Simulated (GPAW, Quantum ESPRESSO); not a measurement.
Consider CsFeO2 (Fd-3m).

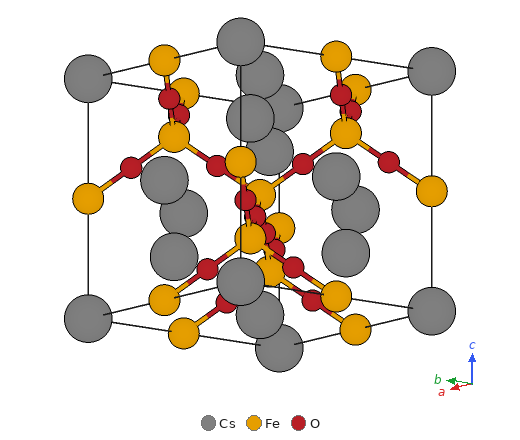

The structure (caesium grey, iron orange, oxygen red). Some periodic images of atoms are drawn too.

```
Cs Fe O
1.0
     0.00000    4.30063    4.30063
     4.30063    0.00000    4.30063
     4.30063    4.30063    0.00000
Cs Fe O
2 2 4
Direct
  0.50000 0.50000 0.50000
  0.75000 0.75000 0.75000
  0.00000 0.00000 0.00000
  0.25000 0.25000 0.25000
  0.12500 0.12500 0.12500
  0.12500 0.12500 0.62500
  0.12500 0.62500 0.12500
  0.62500 0.12500 0.12500
```

Absorber: atom 5, with 2 Fe at 1.86 Å (linear, site symmetry -3m). Method: GPAW, LDA + U (Fe 5.3 eV), full core hole (charged cell), 8-atom cell with 6.1 Å between holes, 5×5×5 k points, dipole transitions, Gaussian full width 0.9 eV up to 4 eV, rising linearly to 3.5 eV at 25 eV.

Question: Where do the maxima of the O K edge fall?

Main maxima up to 24 eV above the zero (height): 0.4 eV (2.45), 2.8 eV (1.19), 6.2 eV (1.45), 8.0 eV (1.43) and 11.7 eV (0.99). A K edge sees empty p states; the first features are O p mixed into the empty d states of the Fe neighbours, and the broad ones above probably into the cations' higher empty bands. The total-energy difference plus the lowest empty eigenvalue puts the zero at 525.60 eV. The functional and the charged cell's background leave an error in such absolute values: in the free atom LDA prices this hole 4.1 eV below PBE (computed apart), and PBE is itself good to a few eV.

The O K spectrum (energy from the lowest empty level; intensity scaled to a mean of 1 over the first 20 eV):

```csv
E (eV),intensity
-2.0,0.00
-0.5,0.38
1.0,1.05
2.5,1.10
4.0,0.84
5.5,1.20
7.0,1.34
8.5,1.34
10.0,0.80
11.5,0.98
13.0,0.84
14.5,0.86
16.0,0.81
17.5,0.72
19.0,0.74
20.5,0.79
22.0,0.81
23.5,0.88
25.0,0.96
26.5,1.04
28.0,1.18
29.5,1.15
31.0,0.94
```

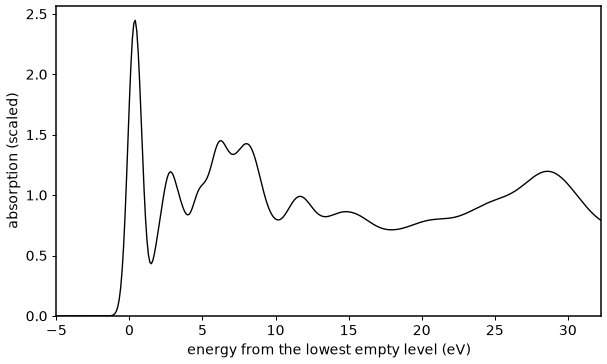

The O K edge.

The hole lies in one spin channel, while the script sums the empty states of both and takes the lower zero; where the two channels are split, this blurs and shifts the curve. The spins start antiferromagnetically in a simple order, which needn't be the measured one; gap and edge can depend on it. The holes are only 6.1 Å apart, so the shape is probably not converged with cell size; no larger cell was run here. The mesh is coarse (0.25 Å⁻¹ between points), so small maxima may be mesh ripples. The structure is a computed Materials Project entry and may be a hypothetical form.

What the underlying runs cost (GPAW, LDA+U, spin-polarised, CsFeO2, 8 atoms, cutoff 500 eV), all on 4 MPI ranks of Arm Neoverse V1, shared host:

| run | k-mesh | spectrum's k-mesh | empty bands | core hole | wall time |
| --- | --- | --- | --- | --- | --- |
| SCF | 3×3×3 | – | – | – | 23 s |
| core-level spectrum | 4×4×4 | 5×5×5 | 108 | FCH | 2.2 min |

[Banner, clock and machine lines of the logs are left out without a mark of their own.]

[Logs are printed without paths, hosts, clocks, repeated set-up lines and the standing remarks that a program may print on its own settings, such as how far it seeks lower states.]

[Hosts, paths, dates, database ids (printed as entryN), source tags and the programs' standing remarks are cut or masked in the printed files.]

[Lists of maxima count a maximum above −3 eV only where it reaches 4 % of the highest in the window and stands out from its surroundings by 2 % of it (1.5 % where it reaches 55 %); shoulders and weaker maxima are passed over, and of the rest the first, up to two pre-edge ones and the few strongest are named.]

[This study's Quantum ESPRESSO runs used version 7.5.]
